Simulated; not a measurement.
## Na2S: valence-band photoemission

Wanted: projected DOS of Na2S, weighted into photoemission and X-ray emission spectra, at several levels of theory.

Main program and level: unnamed code; DFT, PBE, plane-wave PAW, default files, scalar-relativistic, in the first sound run; inputs show where later runs differ.

The database entry behind the starting cell differs from later determinations by our own check (about 0.15 % long), so it need not match the best structure at ambient conditions.

## Step 1: Set-up

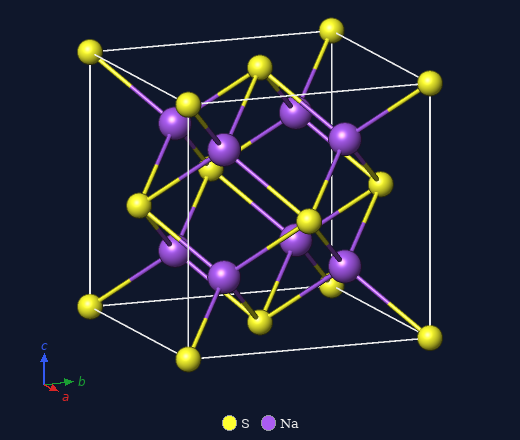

Start, viewed slightly off an axis; sulfur yellow, sodium purple. This picture shows the conventional cell, with its axes. Some periodic images of atoms are drawn too.

Structure file:

```cif
data_structure
_symmetry_space_group_name_H-M 'P 1'
_symmetry_Int_Tables_number 1
_cell_length_a 4.6294
_cell_length_b 4.6294
_cell_length_c 4.6294
_cell_angle_alpha 60.000
_cell_angle_beta 60.000
_cell_angle_gamma 60.000
_cell_volume 70.16
loop_
_atom_site_label
_atom_site_type_symbol
_atom_site_fract_x
_atom_site_fract_y
_atom_site_fract_z
_atom_site_occupancy
S1 S 0.00000 0.00000 0.00000 1
Na2 Na 0.75000 0.75000 0.75000 1
Na3 Na 0.25000 0.25000 0.25000 1
```

## Step 2: The base run

First the ground state, then the DOS by atom and shell, which the cross sections turn into spectra. The DOS is taken on a denser mesh than the density.

The input, input.yaml:

```yaml
crystal:
  lattice:
    - [0.0, 3.2735, 3.2735]
    - [3.2735, 0.0, 3.2735]
    - [3.2735, 3.2735, 0.0]
  atoms:
    - { symbol: S, position: [0.0, 0.0, 0.0] }
    - { symbol: Na, position: [0.75, 0.75, 0.75] }
    - { symbol: Na, position: [0.25, 0.25, 0.25] }
kpoints:
  mp_grid: { grid: [8, 8, 8] }
  band_path:
    path:
      - [[0.0, 0.0, 0.0], [0.5, 0.0, 0.5], [0.625, 0.25, 0.625]]
      - [[0.375, 0.375, 0.75], [0.0, 0.0, 0.0], [0.5, 0.5, 0.5], [0.5, 0.25, 0.75], [0.5, 0.0, 0.5]]
    npoints: 15
scf:
  occupations: { method: fermi_dirac, width: 0.02 }
  n_extra_bands: 10
hamiltonian:
  xc: pbe
  pseudopotentials: { kind: paw }
output:
  forces: true
  stress: true
  dos:
    projected: true
    de: 0.05
    e_range: [-28, 12]
    nscf_kmesh: { grid: [12, 12, 12] }
  fatbands: true
```

On the command line:

```
$ dft run input.yaml --threads 2 --pin off --max-ram 4096MiB --backend cpu --events-out ev --progress --plain --runs-dir out
```

Numbers of over 12 decimals in the logs are rounded to 6 here.

The log of the run:

```text
scf.n_extra_bands = 10 over 12 filled bands (N_el = 24.0): the run solves 22 bands
Engine: dft, aarch64-unknown-linux-gnu
Pseudopotentials: kind: paw
Pseudopotential: S, paw, valence charge 6, recommended cutoff 420 eV (normal), S.paw
Pseudopotential: Na, paw, valence charge 9, recommended cutoff 420 eV (normal), Na.paw
Functional definition: PBE
  parameter kappa = 0.804
  parameter beta = 0.066725
  exchange = pbe_x(kappa = kappa, mu = beta*pi^2/3)
  correlation = pbe_c(beta = beta)
Crystal: 3 atoms, lattice volume = 70.156 Å³
Basis set: ecut = 420 eV, 1363 PW (Γ), exchange–correlation on 64×64×64 points (8 copies of the dense FFT grid, shifted against one another)
Bands: 22, of which v1, the nominal top of the filled ones, is band 12 counted from 1 (11 counted from 0)
Symmetry: 48 space group operations
Space group: Fm-3m (ITA 225), of the structure as read, at distance tolerance 4.1e-5 Å
k-points: 29 of 512
Non-local potential: S, projectors of the file, l = 0: 2, l = 1: 2, l = 2: 2
Non-local potential: Na, projectors of the file, l = 0: 3, l = 1: 2, l = 2: 1
PAW form: soft (Blöchl's): semilocal exchange-correlation on the pseudo side does not see the compensation charge
PAW one-centre angular grid: S, 110 points (default); XC on 64 Gauss nodes
PAW one-centre angular grid: Na, 110 points (default); XC on 64 Gauss nodes
Initial density: superposition of atomic densities (neutral atoms: chi_scale 0, normalization atom), corrected by the library's trained network
Initial wavefunctions: pseudopotential atomic-orbital guess
Functional: x = pbe(κ = 0.804, μ = 0.219515), c = pbe(β = 0.066725)
SCF iter   1: F=—  HF=-3878.143126 eV  |F-HF|=—  |Δ(HF+E_count)|=         —  Δρ=4.06e-4  dr2=2.05e-4  ethr=1.77e-3  ⟨swp⟩=6.0  Hψ=2866  notcnv=0  defer=14
preconditioner: auto → none  [insulator: Δε(μ)=2.463 eV  Ē_g=12.796 eV  σ=0.020 eV  W_gap=1.00  n_scr=14 (ndim 8)  ℏωp=12.5 eV  f_vac=0.119  D(μ)=0.00/eV (n_scr^D=0)  ε∞_Penn≈2.0]
SCF iter   2: F=—  HF=-3878.142551 eV  |F-HF|=—  |Δ(HF+E_count)|=   5.75e-4  Δρ=4.83e-4  dr2=3.65e-4  ethr=8.53e-7  ⟨swp⟩=2.7  Hψ=1331  notcnv=0  defer=95
SCF iter   3: F=—  HF=-3878.142465 eV  |F-HF|=—  |Δ(HF+E_count)|=   8.52e-5  Δρ=1.84e-4  dr2=4.70e-5  ethr=8.53e-7  ⟨swp⟩=2.0  Hψ=627  notcnv=0  defer=95
SCF iter   4: F=—  HF=-3878.142387 eV  |F-HF|=—  |Δ(HF+E_count)|=   7.85e-5  Δρ=4.24e-5  dr2=3.00e-6  ethr=1.96e-7  ⟨swp⟩=2.7  Hψ=752  notcnv=0  defer=95
SCF iter   5: F=—  HF=-3878.142390 eV  |F-HF|=—  |Δ(HF+E_count)|=   2.91e-6  Δρ=5.94e-5  dr2=4.81e-6  ethr=1.25e-8  ⟨swp⟩=2.0  Hψ=639  notcnv=0  defer=95
SCF iter   6: F=—  HF=-3878.142388 eV  |F-HF|=—  |Δ(HF+E_count)|=   1.46e-6  Δρ=1.45e-5  dr2=2.69e-7  ethr=1.25e-8  ⟨swp⟩=2.0  Hψ=631  notcnv=0  defer=95
SCF iter   7: F=-3878.142388 eV  HF=-3878.142388 eV  |F-HF|=2.59e-8  |Δ(HF+E_count)|=   7.52e-8  Δρ=4.95e-6  dr2=3.30e-8  ethr=4.17e-10  ⟨swp⟩=7.9  Hψ=2362  notcnv=0
SCF 1 converged in 7 iterations: F = -3878.142388 eV  dr2 = 3.30e-8
  greatest PAW one-centre occupation: 0.999 electrons in one spin orbital (limit 2), on the Na atom at site 2 (counted from 0), in its partial waves of l = 0
NSCF: frozen V_eff on 92 k-points
NSCF: frozen V_eff on 72 k-points
SCF converged after 7 iterations
Free energy (F): -3878.142388 eV
Harris-Foulkes:  -3878.142388 eV  (|F-HF|=2.59e-8)
Internal energy: -3878.142388 eV  (E = F + TS)
E sigma→0 (E₀):  -3878.142388 eV
Fermi energy:    3.283934 eV
--- Per-component energies (eV) ---
  E_band       = -443.302293
  E_kinetic    = 349.546746
  E_local      = -2823.129366  (includes V_loc(G=0)·N_el)
  E_nonlocal   = 258.694306
  E_hartree    = 1022.672706
  E_xc         = -176.446645
  E_vxc        = -189.395596  (∫ρ·V_xc dr)
  E_paw        = -1126.527321  (= ΣΔE_a)
  E_vpaw       = -84.361403  (= ΣTr[D̂ρ^β])
  E_aug_tail   = -0.000056  (compensation charges beyond the density's cutoff)
  E_ewald      = -1382.952759
  E_smearing   = -0.000000  (= −TS)
  E_closure    = -0.000000  (closes the sum)
  Σ components = -3878.142388   (vs F -3878.142388, Δ=0.00e0)
--- Forces (eV/Å), atoms counted from 1 ---
  atom   1  S     -0.00000000     0.00000000    -0.00000000
  atom   2  Na    -0.00000000     0.00000000    -0.00000000
  atom   3  Na    -0.00000000     0.00000000    -0.00000000
  max |Σ_I F_I| component: 1.04e-17 eV/Å
--- Stress (GPa, compression-positive) ---
        0.276760       0.000000       0.000000
        0.000000       0.276760       0.000000
        0.000000       0.000000       0.276760
  P = ⅓ Tr σ = 0.2768 GPa (2.768 kbar)
--- Band table (eV; the first three rows and the last of 29) ---
  k-point 0: bands = [... 8 lower, -8.1174, 2.0170, 2.0170, 2.0170, 4.4957, 9.7300, 9.7300, 9.7300, ... 6 higher]
  k-point 1: bands = [... 8 lower, -8.0836, 1.6471, 1.9966, 1.9966, 4.9711, 9.5066, 9.8241, 9.8241, ... 6 higher]
  k-point 2: bands = [... 8 lower, -7.9999, 1.0204, 1.9489, 1.9489, 5.8462, 9.0467, 9.6533, 9.6533, ... 6 higher]
  k-point 28: bands = [... 8 lower, -7.8003, 1.0041, 1.0041, 1.4388, 6.8250, 9.2161, 9.2161, 9.2825, ... 6 higher]
```

Wall time 4.5 s (2 threads of Arm Neoverse V2, shared host); peak memory 0.32 GiB.

Reading the cycles: dr2 is the Hartree energy of the density residual (eV), the measure of convergence; HF is the Harris–Foulkes estimate of the energy, which meets the free energy F at convergence.

Numbers from this step:

| Item | Value |
| --- | --- |
| free energy | -3878.1424 eV |
| Fermi energy | 3.284 eV |
| symmetry operations | 48 |
| pressure | 0.2768 GPa |
| gap on the k-mesh | 2.479 eV |
| zero of energy | valence-band maximum |
| share of occupied states in no projected shell | 0.0043 of the occupied states in the window |
| gap on the path | 2.479 eV |
| least direct gap on the path | 2.479 eV |
| valence top on path | 0 eV |

Electronic bands along the path, in eV, zero at the valence-band maximum; v1 is the highest filled band, c1 the lowest empty one:

```csv
point,v4,v3,v2,v1,c1,c2
Γ,-10.13,0.00,0.00,0.00,2.48,7.71
X,-9.82,-1.46,-0.46,-0.46,3.84,5.99
U,-9.82,-1.22,-0.92,-0.35,4.54,6.40
jump to K,-9.82,-1.22,-0.92,-0.35,4.54,6.40
Γ,-10.13,0.00,0.00,0.00,2.48,7.71
L,-9.89,-1.64,-0.13,-0.13,4.78,6.44
W,-9.82,-1.01,-1.01,-0.58,4.81,7.20
X,-9.82,-1.46,-0.46,-0.46,3.84,5.99
```

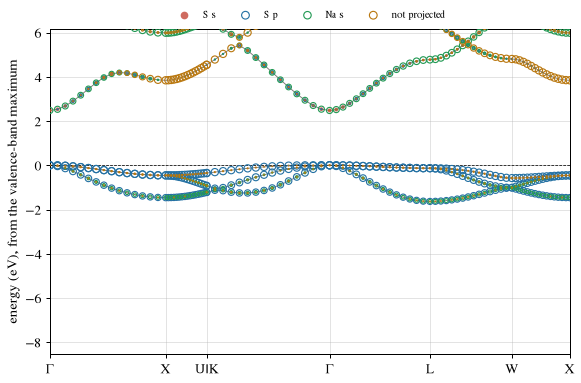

Electronic bands along the path; dots are coloured as in the legend, and their area grows with the weight.

The DOS has structure finer than the step of the table below, so its rows give means over 5 eV, whole bins alone (the curve runs from -23.8 to 11.9 eV). Peaks (eV: height): total -22.3: 92.6, -9.9: 12.8; S 3p -1.3: 4.62, -0.2: 7.13; S 3s -9.9: 11.9; Na 3s -9.9: 0.827, -1.3: 1.24, 6.3: 2.01, 7.2: 1.85; Na 3p* 7.3: 2.71, 7.8: 2.66, 9.5: 2.41, 10.8: 2.23.

* holds the states left over by the projection beside any projected weight of its own. DOS against E, zero at the valence-band maximum; means over each step; values in states/eV/cell:

```csv
E (eV),total,S 3p,S 3s,Na 3s,Na 3p*,Na 2p
-20,2.40,0.00224,5.1e-4,0.00164,0,2.40
-15,0,0,0,0,0,0
-10,0.400,4.5e-5,0.355,0.0426,0.00191,0
-5,0,0,0,0,0,0
0,1.20,1.07,0.00632,0.106,0.0190,0
5,1.15,0.0905,0.0348,0.532,0.496,0
```

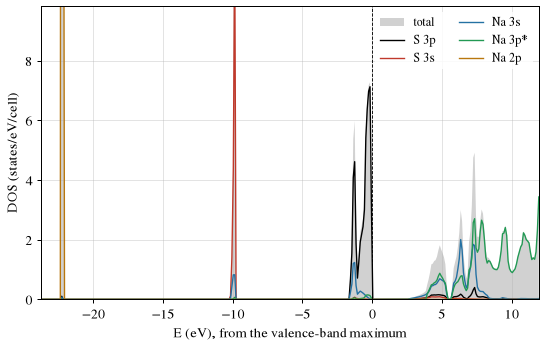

DOS against E. The peaks of deep states run off the scale.

Simulated valence spectra by photon energy, shown to 13 eV, since a deeper line would dwarf them at some energies; the 100 % can be that line's tail at the edge; this run's widths, added to any smearing of the DOS itself: Gaussian 0.35 eV, Lorentzian 0.05 eV plus 0.05 an eV of depth. Table of intensity by binding energy, zero at the valence-band maximum; values in % of the maximum within 13 eV:

```csv
binding energy (eV),21.2 eV,60 eV,900 eV,1486.7 eV,8047.8 eV
0,48.1,48.3,48.1,38.3,8.20
2,1.80,2.61,2.24,1.85,0.600
4,0.131,1.12,0.607,0.543,0.318
6,0.0481,1.39,0.868,0.859,0.650
8,0.0249,2.40,2.56,2.88,2.64
10,-,34.2,75.6,92.0,91.9
12,-,3.57,2.52,2.62,2.16
```

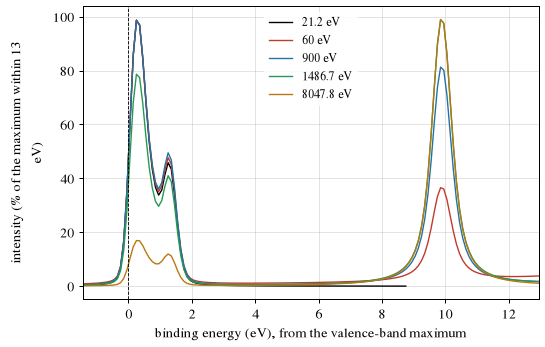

Intensity against binding energy.

Maxima picked by a test of local sharpness, so broad peaks and shoulders can be missing; peaks within 0.45 eV of a curve's cut are left out. Valence peaks, by row:

```csv
photon energy (eV),binding energy (eV),height (% of the maximum within 13 eV),main shell,its share (%)
21.2,1.276,46.25,S 3p,97.55
21.2,0.2759,100,S 3p,99.79
60,22.23,829,Na 2p,99.98
60,9.876,36.91,S 3s,93.08
60,1.276,48.13,S 3p,92.78
60,0.2759,100,S 3p,98.77
900,22.23,234.4,Na 2p,99.9
900,9.876,82.17,S 3s,98.2
900,1.276,49.93,S 3p,89.7
900,0.2759,100,S 3p,99.05
1487,22.23,153.4,Na 2p,99.84
1487,9.876,100,S 3s,98.64
1487,1.276,41.36,S 3p,86.1
1487,0.2759,79.74,S 3p,98.77
8048,22.23,20.11,Na 2p,99.14
8048,9.876,100,S 3s,99.27
8048,1.276,12.04,S 3p,61.83
8048,0.2759,17.2,S 3p,95.71
```

The intensity has structure finer than the step of the table below, so its rows give means over 2 eV, whole bins alone (the curve runs from -23.8 to 1.45 eV). Peaks (eV: height): S K-beta -0.5: 99.9; S L2,3 -9.9: 99.6.

Shapes are the site's partial DOS without matrix elements, which overweights lines from ligand s bands. The intensity by emission energy less the core level's binding energy, zero at the valence-band maximum; means over each step; values in % of the unpolarised maximum:

```csv
emission energy less the core level's binding energy (eV),S K-beta,"S L2,3"
-22,0.159,0.155
-20,0.0810,0.138
-18,0.0759,0.203
-16,0.0915,0.361
-14,0.119,0.833
-12,0.164,4.35
-10,0.245,59.2
-8,0.397,6.18
-6,0.772,0.939
-4,2.25,0.394
-2,29.1,0.929
0,63.8,0.710
```

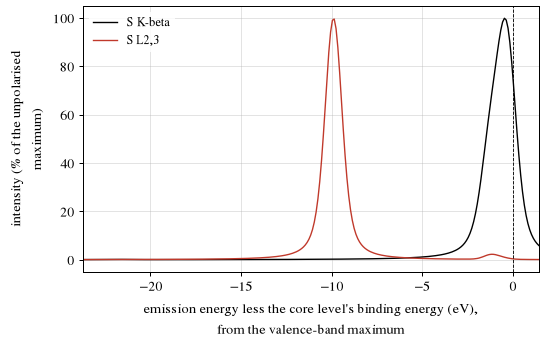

Intensity against emission energy less the core level's binding energy.

Sums over each group's atoms; left-over states aren't shared out by site. Site centres, by row:

```csv
group,element,shell,occupied states,centre of occupied part (eV),centre up to the window's top (eV)
S1,S,3s,1.811,-9.755,-8.409
S1,S,3p,5.357,-0.6623,0.002415
Na2,Na,3s,0.7485,-3.875,4.243
Na2,Na,2p,11.98,-22.23,-22.23
```

Window up to 11.9 eV. Shell moments, by row:

```csv
element,shell,occupied states an atom,centre of occupied part (eV),rms width of occupied part (eV),centre up to the window's top (eV),rms width up to the window's top (eV)
S,3s,1.811,-9.755,1.251,-8.409,4.424
S,3p,5.357,-0.6623,1.086,0.002415,2.35
Na,3s,0.3743,-3.875,4.415,4.243,4.689
Na,2p,5.989,-22.23,0.03497,-22.23,0.03497
Na,3p*,0.05235,-1.377,2.721,8.783,2.319
```

The spectra weight each projected shell by its atomic cross section (Dirac–Hartree–Slater) and angular factor, for unpolarised light with the analyser at 60° from the beam. Broadening, on top of any smearing of the DOS itself: a Gaussian of 0.35 eV and a Lorentzian of 0.05 eV plus 0.05 times the binding energy (full widths), Fermi edge at 300 K. Curves are cut 10 eV under the photon energy, above any shell that the free atom's threshold puts out of reach, or at the lower edge of the window: 8.8 eV at 21.2 eV, 23.8 eV at 60 eV, 23.8 eV at 900 eV, 23.8 eV at 1486.7 eV and 23.8 eV at 8047.8 eV. A star in tables and legends marks shells that hold the states left over by the projection (0.4 % of the filled ones), a stand-in for orbitals that the files don't project on. Dipole terms alone, which is rough above 3 keV; no background, satellites or final-state effects.

How the area divides among the shells (%):

```csv
shell,21.2 eV,60 eV,900 eV,1486.7 eV,8047.8 eV
S 3s,0.0,2.2,14.0,22.6,65.8
S 3p,99.0,5.9,15.8,16.6,10.0
Na 3s,0.9,0.1,0.6,0.8,1.6
Na 2p,0.0,91.8,69.6,60.0,22.6
```

Cross sections used, in Mb an electron:

```csv
shell,21.2 eV,60 eV,900 eV,1486.7 eV,8047.8 eV
S 3s,-,0.19,0.0028,9.8e-4,1.5e-5
S 3p,1.1,0.18,0.0011,2.5e-4,8.4e-7
Na 3s,0.098,0.028,2.8e-4,8.5e-5,8.8e-7
Na 2p,-,1.3,0.0023,4.4e-4,9.0e-7
```

At this level the gap is 2.48 eV on the path.

## Step 3: With r²SCAN

This step: DFT, r2SCAN, plane-wave PAW, default files, scalar-relativistic.

The run is repeated with r²SCAN on the same cell, to see how much the levels hang on the functional.

Changes to input.yaml since step 2:

```diff
@@ -20,3 +20,3 @@
 hamiltonian:
-  xc: pbe
+  xc: r2scan
   pseudopotentials: { kind: paw }
```

The log of the run:

```text
[...]
Crystal: 3 atoms, lattice volume = 70.156 Å³
Basis set: ecut = 500 eV, 1807 PW (Γ), exchange–correlation on 144×144×144 points (64 copies of the dense FFT grid, shifted against one another)
Bands: 22, of which v1, the nominal top of the filled ones, is band 12 counted from 1 (11 counted from 0)
Symmetry: 48 space group operations
[...]
k-points: 29 of 512
[...]
SCF iter   1: F=—  HF=-3886.850602 eV  |F-HF|=—  |Δ(HF+E_count)|=         —  Δρ=7.52e-3  dr2=1.79e-2  dr2_τ=3.51e-3  ethr=1.77e-3  ⟨swp⟩=6.0  Hψ=2858  notcnv=0  defer=14
[...]
SCF iter   6: F=-3886.863723 eV  HF=-3886.863723 eV  |F-HF|=8.87e-9  |Δ(HF+E_count)|=   3.40e-7  Δρ=3.41e-6  dr2=1.37e-8  dr2_τ=6.81e-10  ethr=4.17e-10  ⟨swp⟩=7.7  Hψ=2787  notcnv=0
SCF 1 converged in 6 iterations: F = -3886.863723 eV  dr2 = 1.37e-8
[...]
NSCF: frozen V_eff on 92 k-points
[...]
SCF converged after 6 iterations
Free energy (F): -3886.863723 eV
[...]
Internal energy: -3886.863723 eV  (E = F + TS)
E sigma→0 (E₀):  -3886.863723 eV
Fermi energy:    3.256952 eV
[...]
--- Stress (GPa, compression-positive) ---
       -0.485980       0.000000      -0.000000
       -0.000000      -0.485980      -0.000000
       -0.000000       0.000000      -0.485980
  P = ⅓ Tr σ = -0.4860 GPa (-4.860 kbar)
--- Band table (eV; the first three rows and the last of 29) ---
  k-point 0: bands = [... 8 lower, -8.8519, 1.7139, 1.7139, 1.7139, 4.7440, 10.0894, 10.0894, 10.0894, ... 6 higher]
  k-point 1: bands = [... 8 lower, -8.8175, 1.3675, 1.6939, 1.6939, 5.2019, 9.8802, 10.1785, 10.1785, ... 6 higher]
  k-point 2: bands = [... 8 lower, -8.7327, 0.7476, 1.6472, 1.6472, 6.0943, 9.4005, 9.9281, 9.9281, ... 6 higher]
  k-point 28: bands = [... 8 lower, -8.5298, 0.7222, 0.7222, 1.1370, 6.8754, 9.5810, 9.6645, 9.6645, ... 6 higher]
```

The job ended after 9.2 s (2 threads; peak memory 0.53 GiB).

This step gave:

- free energy: -3886.8637 eV
- Fermi energy: 3.257 eV
- pressure: -0.4860 GPa
- gap on the k-mesh: 3.030 eV
- share of occupied states in no projected shell: 0.0045 of the occupied states in the window
- gap on the path: 3.030 eV
- least direct gap on the path: 3.030 eV

Electronic bands along the path, in eV, zero at the valence-band maximum; v1 is the highest filled band, c1 the lowest empty one:

```csv
point,v4,v3,v2,v1,c1
Γ,-10.57,0.00,0.00,0.00,3.03
X,-10.24,-1.43,-0.46,-0.46,4.19
U,-10.25,-1.20,-0.91,-0.35,4.91
jump to K,-10.25,-1.20,-0.91,-0.35,4.91
Γ,-10.57,0.00,0.00,0.00,3.03
L,-10.32,-1.62,-0.13,-0.13,5.46
W,-10.24,-0.99,-0.99,-0.58,5.16
X,-10.24,-1.43,-0.46,-0.46,4.19
```

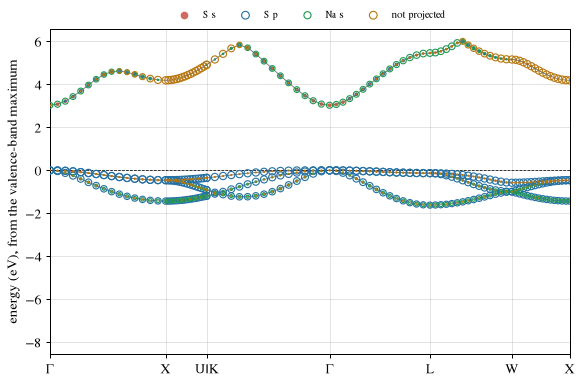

Electronic bands along the path; dots are coloured as in the legend, and their area grows with the weight.

Maxima picked by a test of local sharpness, so broad peaks and shoulders can be missing; peaks within 0.45 eV of a curve's cut are left out. Valence peaks, by row:

```csv
photon energy (eV),binding energy (eV),height (% of the maximum within 13 eV),main shell,its share (%)
21.2,1.25,64.32,S 3p,97.72
21.2,0.1997,100,S 3p,99.87
100,22.95,5391,Na 2p,99.98
100,10.3,100,S 3s,98.72
100,1.25,60.7,S 3p,95.98
100,0.1997,92.82,S 3p,99.73
1487,22.95,346.3,Na 2p,99.89
1487,10.3,100,S 3s,99.16
1487,1.25,15.45,S 3p,87.67
1487,0.1997,21.62,S 3p,99.53
9252,22.95,38.28,Na 2p,99.42
9252,10.3,100,S 3s,99.45
9252,0.1997,4.004,S 3p,98.04
```

Spectra as before, but with a recipe of its own (widths, and in some runs the light), which changes peak heights and what is resolved: Gaussian 0.1 eV, Lorentzian 0.05 eV plus 0 times the binding energy, unpolarised light, analyser at 60°, Fermi edge at 20 K; some photon energies differ too.

Side by side:

```csv
quantity,this run,base run,difference
gap on the path (eV),3.0301,2.4786,0.551
least direct gap on the path (eV),3.0301,2.4786,0.551
gap on the k-mesh (eV),3.0301,2.4786,0.551
```

The two runs differ clearly in the gap on the path: 3.03 eV against 2.48 eV.

At this level the gap is 3.03 eV on the path.

(Continued in part 2 of 3.)

[Logs are printed without paths, hosts, clocks, repeated set-up lines and the standing remarks that a program may print on its own settings, such as how far it seeks lower states.]

[Hosts, paths, dates, database ids (printed as entryN), source tags and the programs' standing remarks are cut or masked in the printed files.]

[Maps of the electrostatic potential energy from the program leave out the sawtooth potential of an applied field or a dipole correction, so their vacuum need not be flat; work functions include it.]

[Peak lists hold at most the 14 tallest peaks of each spectrum; further lines can be left out.]
